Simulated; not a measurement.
## Geometry relaxation of CuO (part 1 of 2)

CuO (Cccm, 8 atoms in the cell), computed with DFT PBE+U, scalar-relativistic, plane waves, PAW, Ueff = 4 eV on Cu d, spin-polarised.

The structure derives from an entry of the Crystallography Open Database. Figures and captions count atoms from 1; the log counts them from 0 in places.

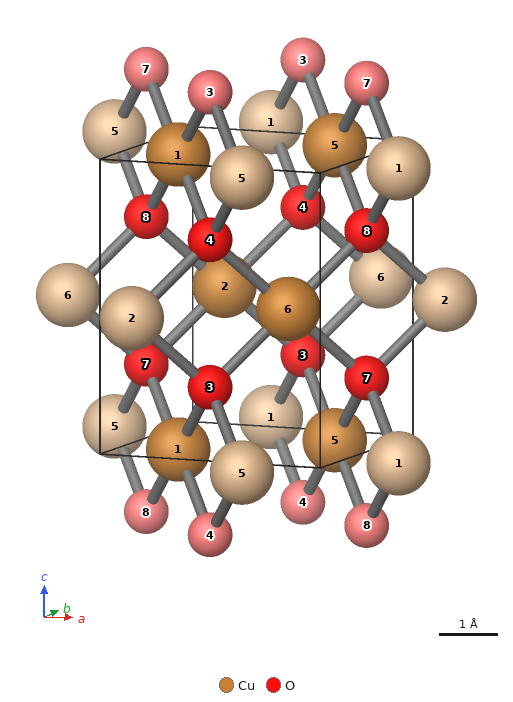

*The starting structure (ball-and-stick view of the cell of the calculation, seen slightly off an axis; neighbours outside the cell are drawn fainter; atoms are numbered from 1 in the order of the input).*

Near neighbours in the crystal (not all of them lie inside the picture): Cu has 4 O at 1.97 Å; O has 4 Cu at 1.97 Å.

Input:
```yaml
crystal:
  lattice:
    - [4.1744183909, 0.0, 0.3305692997]
    - [0.0, 4.1521210818, 0.0]
    - [-0.4124906598, 0.0, 5.2015957526]
  atoms:
    - { symbol: Cu, position: [0.25, 0.25, 0.0], spin: 0.61 }
    - { symbol: Cu, position: [0.25, -0.25, 0.5], spin: 0.61 }
    - { symbol: O, position: [0.5, -3.52666e-05, 0.25] }
    - { symbol: O, position: [0.5, 3.52666e-05, 0.75] }
    - { symbol: Cu, position: [0.75, 0.75, 0.0], spin: -0.61 }
    - { symbol: Cu, position: [0.75, 0.25, 0.5], spin: -0.61 }
    - { symbol: O, position: [1.0, 0.4999647334, 0.25] }
    - { symbol: O, position: [1.0, 0.5000352666, 0.75] }
basis:
  ecutwfc: 420
  ecutrho_ratio: 4
kpoints:
  mp_grid: { grid: [8, 8, 6] }
hamiltonian:
  xc: pbe
  hubbard: { sites: [{ species: Cu, l: d, u_eff: 4.0 }] }
scf:
  occupations: { method: gaussian, width: 0.05 }
  lower_state_search: "off"
output:
  forces: true
  stress: true
  eigenvalues: true
  populations: true
magnetization:
  spin_polarized: true
relax:
  f_tol: 0.01
  max_steps: 30
  cell: { stress_tol: 0.05 }
checkpoint:
  read: start.run
  write: ck
  compress: false
  write_wavefunctions: false
  write_every: 100000
```

Machine: 4 threads of Intel Xeon @ 2.50GHz (Skylake/Cascade Lake), 189 GiB of memory available, shared host.

Launched with:
```bash
dft run input.yaml --threads 4 --pin off --max-ram 10240MiB --backend cpu --events-out ev --progress --plain --runs-dir out
```

The program's output:
```
Warning: checkpoint.read: spin seed differs: saved 75f7b7f6aa9e…, current 1ed88c165558…; the loaded state replaces the seed-built initial guess (but the starting_ns of a DFT+U solve that opens without the state's occupation matrices), so the run may converge into the producing seed's basin, or, where the symmetry group that follows from this deck's starting moments and starting_ns does not hold the saved magnetisation, lose that magnetisation at its first build. Where atoms have moved since the state was saved, this difference can also decide whether moments are moved with them. A self-consistent run of this deck without the state starts from its starting moments and, under a DFT+U term, its starting_ns
Cu: projections on atomic orbitals take those of the free atom [Ne] 3s2 3p6 3d10 4s1, of charge +0.00 (hamiltonian.pseudopotentials.projection_atoms); the dataset's partial waves leave at most 2.0e-6 of an orbital's norm unspanned inside its sphere
O: projections on atomic orbitals take those of the free atom [He] 2s2 2p4, of charge +0.00 (hamiltonian.pseudopotentials.projection_atoms); the dataset's partial waves leave at most 1.9e-8 of an orbital's norm unspanned inside its sphere
Engine: dft, x86_64-unknown-linux-gnu
Pseudopotentials: kind: paw
Pseudopotential: Cu, paw, valence charge 19, recommended cutoff 420 eV (normal), Cu.paw
Pseudopotential: O, paw, valence charge 6, recommended cutoff 420 eV (normal), O.paw
Functional definition: PBE
  parameter kappa = 0.804
  parameter beta = 0.06672455060314922
  exchange = pbe_x(kappa = kappa, mu = beta*pi^2/3)
  correlation = pbe_c(beta = beta)
Crystal: 8 atoms, lattice volume = 90.724 Å³
Basis set: ecut = 420 eV, 1761 PW (Γ), exchange–correlation on 60×60×72 points (8 copies of the dense FFT grid, shifted against one another)
Bands: 62, of which v1, the nominal top of the filled ones, is band 50 counted from 1 (49 counted from 0)
Symmetry: 4 space group operations
Space group: P21/c (ITA 14), of the structure as read, at distance tolerance 4.5e-5 Å
Magnetic group: BNS 14.84 (UNI 91), of the structure as read, at distance tolerance 4.5e-5 Å
k-points: 130 of 384
Non-local potential: Cu, projectors of the file, l = 0: 3, l = 1: 2, l = 2: 3, l = 3: 1
Non-local potential: O, projectors of the file, l = 0: 2, l = 1: 2, l = 2: 1
PAW form: soft (Blöchl's): semilocal exchange-correlation on the pseudo side does not see the compensation charge
PAW one-centre angular grid: Cu, 590 points (default); XC on 64 Gauss nodes
PAW one-centre angular grid: O, 110 points (default); XC on 64 Gauss nodes
Initial density: read from a saved state, or passed on in memory by an earlier SCF of this step, an earlier step, the calling program or the single point that the run made first
Stability of the state it starts from, as read at its close in the collinear treatment: not read negative (Ritz values of 1 − χ₀K, real part plus size of imaginary part, from 0.61 to 0.69, by its mixing steps under the symmetry group of the SCF that read it); its run was given moments
Starting moments: Σ|m| = 2.44 μB on 4 of 8 sites; this step starts from the density that it was given
Initial wavefunctions: pseudopotential atomic-orbital guess
Functional: x = pbe(κ = 0.804, μ = 0.2195149727645171), c = pbe(β = 0.06672455060314922)
the translation (0.5, 0.5, 0) carries every atom to within crystal.symmetry.tolerance of an atom of its element with the starting moment reversed, but both spin channels are solved: the run starts from a saved state that isn't shown to keep it, or this solve from the single point that its walk made first
iter 1 solved again at ethr=2.17e-7 eV; its pass at ethr=3.10e-3 eV (dr2=2.17e-4 eV) is discarded
SCF iter   1: F=—  HF=-28761.935926 eV  |F-HF|=—  |Δ(HF+E_count)|=         —  Δρ=9.22e-5 (↑9.22e-5 ↓8.54e-5)  dr2=4.35e-6  dr2_m=4.77e-6  M=-0.000 μB ∫|m|=3.017 μB  β_m=0.30  ethr=2.17e-7  ⟨swp⟩=3.0  Hψ=95379  notcnv=0
preconditioner: auto → Kerker (q_TF=auto, 2.773 Å⁻¹)  [metal: Δε(μ)=0.037 eV  Ē_g=12.916 eV  σ=0.050 eV  W_gap=0.38  n_scr=28 (ndim 8)  ℏωp=32.1 eV  f_vac=0.064  D(μ)=0.28/eV (n_scr^D=0)]
spin=Collinear: Kerker preconditioning applied to the charge; magnetization (m = ρ↑ − ρ↓) channel mixes plain (no charge-response kernel on spin).
SCF iter   2: F=—  HF=-28761.935931 eV  |F-HF|=—  |Δ(HF+E_count)|=   4.34e-6  Δρ=6.17e-5 (↑6.07e-5 ↓6.17e-5)  dr2=1.18e-6  dr2_m=2.56e-6  M=0.000 μB ∫|m|=3.017 μB  β_m=0.60  ethr=4.35e-9  ⟨swp⟩=2.3  Hψ=24498  notcnv=0
SCF iter   3: F=—  HF=-28761.935933 eV  |F-HF|=—  |Δ(HF+E_count)|=   2.12e-6  Δρ=6.33e-5 (↑6.33e-5 ↓4.58e-5)  dr2=4.57e-6  dr2_m=1.04e-6  M=-0.000 μB ∫|m|=3.018 μB  β_m=0.52  ethr=1.18e-9  ⟨swp⟩=2.1  Hψ=28769  notcnv=0
SCF iter   4: F=—  HF=-28761.935932 eV  |F-HF|=—  |Δ(HF+E_count)|=   7.16e-7  Δρ=8.73e-6 (↑7.40e-6 ↓8.73e-6)  dr2=1.15e-7  dr2_m=9.32e-9  M=0.000 μB ∫|m|=3.018 μB  β_m=0.71  ethr=1.18e-9  ⟨swp⟩=2.0  Hψ=28867  notcnv=0
SCF iter   5: F=—  HF=-28761.935932 eV  |F-HF|=—  |Δ(HF+E_count)|=   7.94e-9  Δρ=9.55e-6 (↑5.38e-6 ↓9.55e-6)  dr2=1.06e-7  dr2_m=6.46e-9  M=-0.000 μB ∫|m|=3.018 μB  β_m=0.71  ethr=1.00e-10  ⟨swp⟩=3.8  Hψ=46590  notcnv=0
SCF iter   6: F=-28761.935932 eV  HF=-28761.935932 eV  |F-HF|=4.75e-9  |Δ(HF+E_count)|=   1.38e-8  Δρ=3.05e-6 (↑3.05e-6 ↓1.76e-6)  dr2=1.11e-8  dr2_m=5.89e-10  M=0.000 μB ∫|m|=3.018 μB  ethr=1.00e-10  ⟨swp⟩=3.3  Hψ=43760  notcnv=0
SCF 1 converged in 6 iterations: F = -28761.935932 eV  dr2 = 1.11e-8
  greatest PAW one-centre occupation: 1.000 electrons in one spin orbital (limit 2), on the Cu atom at site 1 (counted from 0), in its partial waves of l = 0
relax step   1: F+E_penalty+E_count = -28761.93593205 eV  Δ(F+E_penalty+E_count) = +0.000e0 eV  max|allowed force component| = 4.578e-5 eV/Å  Δτ_max = 0.0000 Å  P = -0.110 GPa  Ω = 90.724 Å³  (6 SCF iters, dr2 threshold 1.00e-7 eV, accepted)
Crystal: 8 atoms, lattice volume = 90.712 Å³
Basis set: ecut = 420 eV, 1763 PW (Γ), exchange–correlation on 60×60×72 points (8 copies of the dense FFT grid, shifted against one another)
Initial density: handed on by an earlier stage of this run
Initial wavefunctions: those handed on with the density
the translation (0.5, 0.5, 0) carries every atom to within crystal.symmetry.tolerance of an atom of its element with the starting moment reversed, but both spin channels are solved: the run starts from a saved state that isn't shown to keep it, or this solve from the single point that its walk made first
iter 1 solved again at ethr=8.82e-8 eV; its pass at ethr=3.10e-3 eV (dr2=8.82e-5 eV) is discarded
SCF iter   1: F=—  HF=-28761.939590 eV  |F-HF|=—  |Δ(HF+E_count)|=         —  Δρ=3.87e-4 (↑3.87e-4 ↓3.86e-4)  dr2=7.82e-5  dr2_m=4.85e-5  M=0.000 μB ∫|m|=3.016 μB  β_m=0.30  ethr=8.82e-8  ⟨swp⟩=2.0  Hψ=79903  notcnv=0
preconditioner: auto → Kerker (q_TF=auto, 2.773 Å⁻¹)  [metal: Δε(μ)=0.042 eV  Ē_g=12.918 eV  σ=0.050 eV  W_gap=0.39  n_scr=28 (ndim 8)  ℏωp=32.1 eV  f_vac=0.064  D(μ)=0.25/eV (n_scr^D=0)]
spin=Collinear: Kerker preconditioning applied to the charge; magnetization (m = ρ↑ − ρ↓) channel mixes plain (no charge-response kernel on spin).
SCF iter   2: F=—  HF=-28761.939714 eV  |F-HF|=—  |Δ(HF+E_count)|=   1.24e-4  Δρ=2.89e-4 (↑2.89e-4 ↓2.89e-4)  dr2=4.67e-5  dr2_m=2.59e-5  M=-0.000 μB ∫|m|=3.016 μB  β_m=0.59  ethr=7.82e-8  ⟨swp⟩=1.0  Hψ=16120  notcnv=0
SCF iter   3: F=—  HF=-28761.939907 eV  |F-HF|=—  |Δ(HF+E_count)|=   1.94e-4  Δρ=1.32e-4 (↑1.32e-4 ↓1.22e-4)  dr2=2.51e-5  dr2_m=2.87e-6  M=0.000 μB ∫|m|=3.015 μB  β_m=0.57  ethr=4.67e-8  ⟨swp⟩=2.2  Hψ=29075  notcnv=0
SCF iter   4: F=—  HF=-28761.939908 eV  |F-HF|=—  |Δ(HF+E_count)|=   4.42e-7  Δρ=6.81e-5 (↑6.81e-5 ↓6.59e-5)  dr2=2.97e-6  dr2_m=1.31e-6  M=-0.000 μB ∫|m|=3.016 μB  β_m=0.72  ethr=2.51e-8  ⟨swp⟩=2.0  Hψ=23919  notcnv=0
SCF iter   5: F=-28761.939911 eV  HF=-28761.939911 eV  |F-HF|=5.26e-8  |Δ(HF+E_count)|=   2.85e-6  Δρ=1.51e-5 (↑1.38e-5 ↓1.51e-5)  dr2=1.75e-7  dr2_m=5.72e-8  M=0.000 μB ∫|m|=3.016 μB  ethr=8.00e-10  ⟨swp⟩=3.0  Hψ=56127  notcnv=0
SCF 2 converged in 5 iterations: F = -28761.939911 eV  dr2 = 1.75e-7
relax step   2: F+E_penalty+E_count = -28761.93991083 eV  Δ(F+E_penalty+E_count) = -3.979e-3 eV  max|allowed force component| = 6.065e-5 eV/Å  Δτ_max = 0.0000 Å  P = -0.073 GPa  Ω = 90.712 Å³  energy of the carried Pulay correction = +9.814e-5 eV  (5 SCF iters, dr2 threshold 8.00e-7 eV, accepted)
[... from here on the SCF iterations and repeated set-up lines of each step are left out, up to the last step ...]
SCF 3 converged in 8 iterations: F = -28761.949942 eV  dr2 = 1.41e-7
relax step   3: F+E_penalty+E_count = -28761.94994170 eV  Δ(F+E_penalty+E_count) = -1.003e-2 eV  max|allowed force component| = 1.116e-4 eV/Å  Δτ_max = 0.0000 Å  P = -0.038 GPa  Ω = 90.385 Å³  energy of the carried Pulay correction = +1.600e-3 eV  (8 SCF iters, dr2 threshold 7.89e-7 eV, accepted)
SCF 4 converged in 7 iterations: F = -28761.950036 eV  dr2 = 1.70e-8
relax step   4: F+E_penalty+E_count = -28761.95003550 eV  Δ(F+E_penalty+E_count) = -9.380e-5 eV  max|allowed force component| = 1.239e-4 eV/Å  Δτ_max = 0.0000 Å  P = -0.006 GPa  Ω = 90.377 Å³  energy of the carried Pulay correction = +1.605e-3 eV  (7 SCF iters, dr2 threshold 5.33e-8 eV, accepted)
SCF 5 converged in 9 iterations: F = -28761.953518 eV  dr2 = 2.76e-11
relax step   5: F+E_penalty+E_count = -28761.95351806 eV  Δ(F+E_penalty+E_count) = -3.483e-3 eV  max|allowed force component| = 1.032e-4 eV/Å  Δτ_max = 0.0000 Å  P = +0.049 GPa  Ω = 90.377 Å³  stress off target by 3.49e-1 GPa  SCF on the basis re-selected at this cell (its energy is not comparable with the rows above)  (9 SCF iters)
SCF 6 converged in 6 iterations: F = -28761.956508 eV  dr2 = 2.13e-7
relax step   6: F+E_penalty+E_count = -28761.95650838 eV  Δ(F+E_penalty+E_count) = -2.990e-3 eV  max|allowed force component| = 3.300e-4 eV/Å  Δτ_max = 0.0000 Å  P = +0.027 GPa  Ω = 90.182 Å³  energy of the carried Pulay correction = +8.097e-4 eV  (6 SCF iters, dr2 threshold 3.05e-7 eV, accepted)
SCF 7 converged in 6 iterations: F = -28761.956421 eV  dr2 = 7.73e-10
relax step   7: F+E_penalty+E_count = -28761.95642069 eV  Δ(F+E_penalty+E_count) = +8.769e-5 eV  max|allowed force component| = 1.214e-4 eV/Å  Δτ_max = 0.0000 Å  P = +0.008 GPa  Ω = 90.208 Å³  energy of the carried Pulay correction = +7.124e-4 eV  (6 SCF iters, dr2 threshold 7.60e-9 eV, accepted)
SCF 8 converged in 8 iterations: F = -28761.956629 eV  dr2 = 3.55e-11
relax step   8: F+E_penalty+E_count = -28761.95662906 eV  Δ(F+E_penalty+E_count) = -2.084e-4 eV  max|allowed force component| = 1.234e-4 eV/Å  Δτ_max = 0.0000 Å  P = +0.009 GPa  Ω = 90.208 Å³  stress off target by 1.09e-1 GPa  SCF on the basis re-selected at this cell (its energy is not comparable with the rows above)  (8 SCF iters)
SCF 9 converged in 6 iterations: F = -28761.957215 eV  dr2 = 2.36e-8
relax step   9: F+E_penalty+E_count = -28761.95721472 eV  Δ(F+E_penalty+E_count) = -5.857e-4 eV  max|allowed force component| = 6.431e-5 eV/Å  Δτ_max = 0.0000 Å  P = +0.008 GPa  Ω = 90.137 Å³  energy of the carried Pulay correction = +2.980e-4 eV  (6 SCF iters, dr2 threshold 2.96e-8 eV, accepted)
SCF 10 converged in 8 iterations: F = -28761.956825 eV  dr2 = 2.57e-11
relax step  10: F+E_penalty+E_count = -28761.95682489 eV  Δ(F+E_penalty+E_count) = +3.898e-4 eV  max|allowed force component| = 7.095e-5 eV/Å  Δτ_max = 0.0000 Å  P = +0.005 GPa  Ω = 90.137 Å³  stress off target by 5.31e-2 GPa  SCF on the basis re-selected at this cell (its energy is not comparable with the rows above)  (8 SCF iters)
SCF 11 converged in 8 iterations: F = -28761.957019 eV  dr2 = 8.65e-10
relax step  11: F+E_penalty+E_count = -28761.95701942 eV  Δ(F+E_penalty+E_count) = -1.945e-4 eV  max|allowed force component| = 2.358e-5 eV/Å  Δτ_max = 0.0000 Å  P = -0.002 GPa  Ω = 90.106 Å³  energy of the carried Pulay correction = +1.318e-4 eV  (8 SCF iters, dr2 threshold 7.06e-9 eV, accepted)
the translation (0.5, 0.5, 0) carries every atom to within crystal.symmetry.tolerance of an atom of its element with the starting moment reversed, but both spin channels are solved: the run starts from a saved state that isn't shown to keep it, or this solve from the single point that its walk made first
iter 1 solved again at ethr=1.60e-7 eV; its pass at ethr=3.10e-3 eV (dr2=1.60e-4 eV) is discarded
SCF iter   1: F=—  HF=-28761.956963 eV  |F-HF|=—  |Δ(HF+E_count)|=         —  Δρ=1.19e-5 (↑1.19e-5 ↓1.18e-5)  dr2=3.72e-8  dr2_m=3.49e-8  M=-0.000 μB ∫|m|=3.000 μB  β_m=0.30  ethr=1.60e-7  ⟨swp⟩=3.0  Hψ=95520  notcnv=0
eigensolver tolerance schedule: the retry pair's looser diagonalisation over-reported the residual by 4315.37 of it (diagonalisation noise at 0.29 of the residual, at the tolerance the schedule requests for it); recorded, not acted on — ethr = c·dr2/N_el stays at c = 1.0e-1
preconditioner: auto → Resta (q_TF=auto, 2.776 Å⁻¹)  ε∞=7.2  [insulator: Δε(μ)=0.118 eV  Ē_g=12.924 eV  σ=0.050 eV  W_gap=0.90  n_scr=28 (ndim 8)  ℏωp=32.3 eV  f_vac=0.052  D(μ)=0.05/eV (n_scr^D=0)  ε∞_Penn≈7.2]
spin=Collinear: Resta preconditioning applied to the charge; magnetization (m = ρ↑ − ρ↓) channel mixes plain (no charge-response kernel on spin).
SCF iter   2: F=—  HF=-28761.956966 eV  |F-HF|=—  |Δ(HF+E_count)|=   3.35e-6  Δρ=8.40e-6 (↑8.40e-6 ↓8.40e-6)  dr2=1.81e-8  dr2_m=1.71e-8  M=0.000 μB ∫|m|=3.000 μB  β_m=0.64  ethr=3.72e-11  ⟨swp⟩=2.3  Hψ=29221  notcnv=0
SCF iter   3: F=—  HF=-28761.956968 eV  |F-HF|=—  |Δ(HF+E_count)|=   2.35e-6  Δρ=3.40e-6 (↑3.40e-6 ↓1.98e-6)  dr2=1.40e-8  dr2_m=6.86e-10  M=-0.000 μB ∫|m|=3.000 μB  β_m=0.48  ethr=1.81e-11  ⟨swp⟩=2.2  Hψ=25274  notcnv=0
SCF iter   4: F=—  HF=-28761.956968 eV  |F-HF|=—  |Δ(HF+E_count)|=   5.15e-9  Δρ=4.65e-7 (↑4.47e-7 ↓4.65e-7)  dr2=3.62e-10  dr2_m=9.90e-12  M=0.000 μB ∫|m|=3.000 μB  β_m=0.45  ethr=1.40e-11  ⟨swp⟩=2.0  Hψ=23559  notcnv=0
SCF iter   5: F=—  HF=-28761.956968 eV  |F-HF|=—  |Δ(HF+E_count)|=  2.18e-11  Δρ=2.70e-7 (↑2.70e-7 ↓2.46e-7)  dr2=9.47e-11  dr2_m=7.88e-12  M=-0.000 μB ∫|m|=3.000 μB  β_m=0.63  ethr=1.00e-12  ⟨swp⟩=4.1  Hψ=48675  notcnv=0
SCF iter   6: F=-28761.956968 eV  HF=-28761.956968 eV  |F-HF|=3.27e-11  |Δ(HF+E_count)|=  1.89e-10  Δρ=2.40e-7 (↑1.34e-7 ↓2.40e-7)  dr2=6.71e-11  dr2_m=6.34e-12  M=0.000 μB ∫|m|=3.000 μB  ethr=1.00e-12  ⟨swp⟩=3.1  Hψ=43291  notcnv=0
SCF 12 converged in 6 iterations: F = -28761.956968 eV  dr2 = 6.71e-11
relax step  12: F+E_penalty+E_count = -28761.95696838 eV  Δ(F+E_penalty+E_count) = +5.104e-5 eV  max|allowed force component| = 2.613e-5 eV/Å  Δτ_max = 0.0000 Å  P = -0.003 GPa  Ω = 90.106 Å³  stress off target by 2.38e-2 GPa  SCF on the basis re-selected at this cell (its energy is not comparable with the rows above)  (6 SCF iters)
```

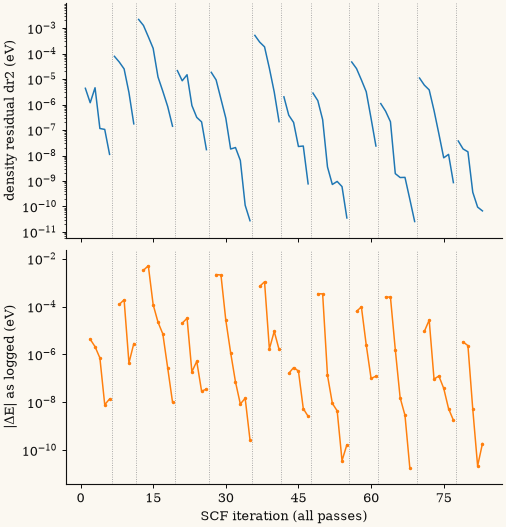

*Convergence of the self-consistent field: density residual dr2 and size of the energy change against the SCF iteration. The dotted lines part the SCF passes of the relaxation: geometry steps, rejected trials and re-solves on a re-selected basis.*

The 12 passes take 5 to 9 iterations each, 83 in all.

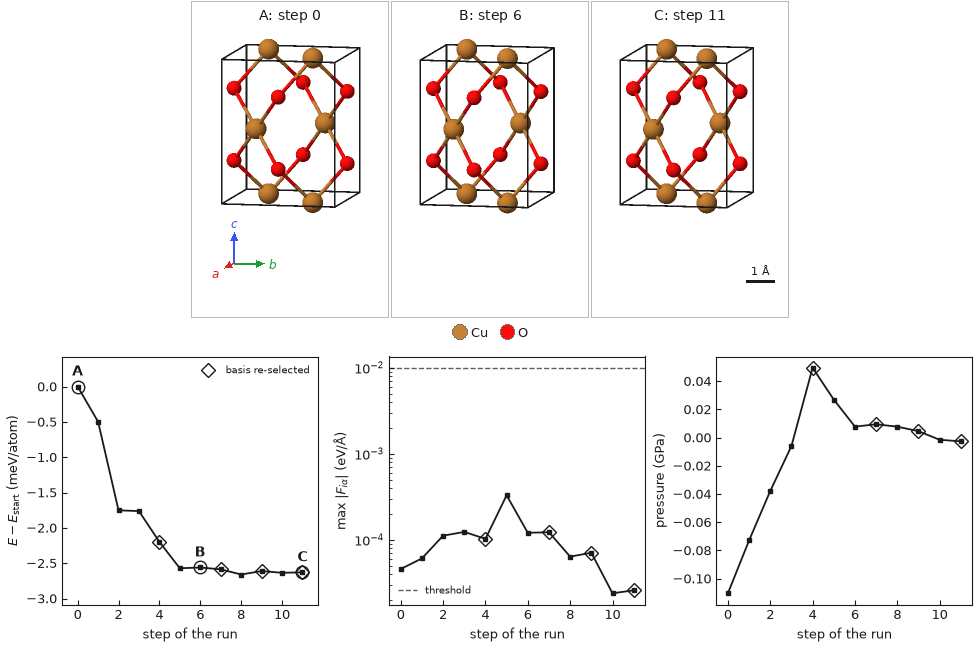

*Frames of the relaxation (ball-and-stick view of the cell of the calculation, seen slightly off an axis) above the curves, on which the letters mark them (the first geometry is step 0 here and step 1 in the log).*

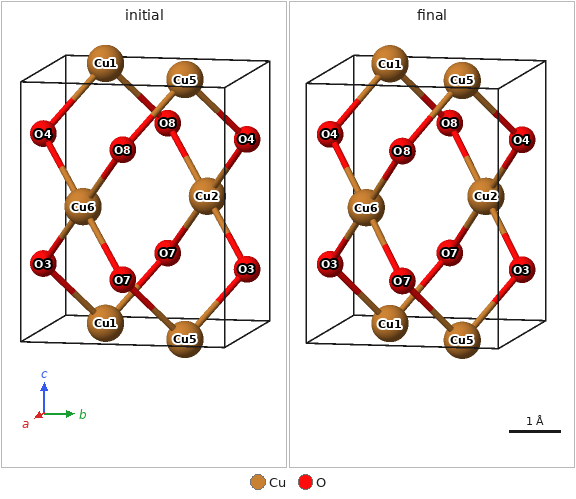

*Before (left) and after (right) the relaxation, at one scale (ball-and-stick view of the cell of the calculation, seen slightly off an axis).*

The atoms keep their places relative to the cell (all moves are under 0.005 Å). The volume changes by −0.7 %, with a 4.187 → 4.415 Å (+5.4 %), b 4.152 → 3.912 Å (−5.8 %), c 5.218 → 5.217 Å (0.0 %). Among the angles that change: Cu1–O3–Cu6 116.3° → 120.4°, Cu1–O3–Cu2 115.7° → 111.8°. The space group stays Cccm (No. 66). Over 7 geometry steps the energy falls by 2.6 meV per atom. The pressure goes from −0.11 to 0.00 GPa. The basis was re-selected 3 times at an unchanged geometry, which shifts the energy a little without any move. The energy change given includes the shifts at the re-selections in mid-walk, which come without any move. A last SCF at the same geometry on a re-selected plane-wave basis shifts the energy by +0.0 meV per atom. (Atoms are counted from 1 in the order of the input.)

```
basis re-selected at this cell: Δ(F+E_penalty+E_count) = +5.104e-5 eV, ΔP = -0.001 GPa vs the last step (what re-selecting the basis moved, of the pressure what is left beyond the Pulay correction that the steps carried, after the strain that the cell walked since its last selection, with what the two solves' SCF thresholds leave and, on support functions, any second-order correction that the steps lacked; it is no measure of the basis error at this ecutwfc). This SCF's stress stands 2.38e-2 GPa from its target on what of the cell is left free (relax.cell.stress_tol is 5.00e-2 GPa) and its largest allowed force component is 2.61e-5 eV/Å (relax.f_tol is 1.00e-2 eV/Å): within both
SCF converged after 6 iterations
Magnetization: 0.0000 μB (50.0000 up, 50.0000 down)
Absolute magnetization: 2.9821 μB (∫|ρ↑−ρ↓|, with the PAW one-centre terms)
Spin contamination: 1.6493 ħ² per cell (⟨S²⟩ above its minimum at these occupations)
```

The PBE+U cell relaxation behind this (8 atoms in its input) needed 10 min on 4 threads of Intel Xeon at 2.5 GHz (Skylake/Cascade Lake). The machine was shared, and the program was a development build.
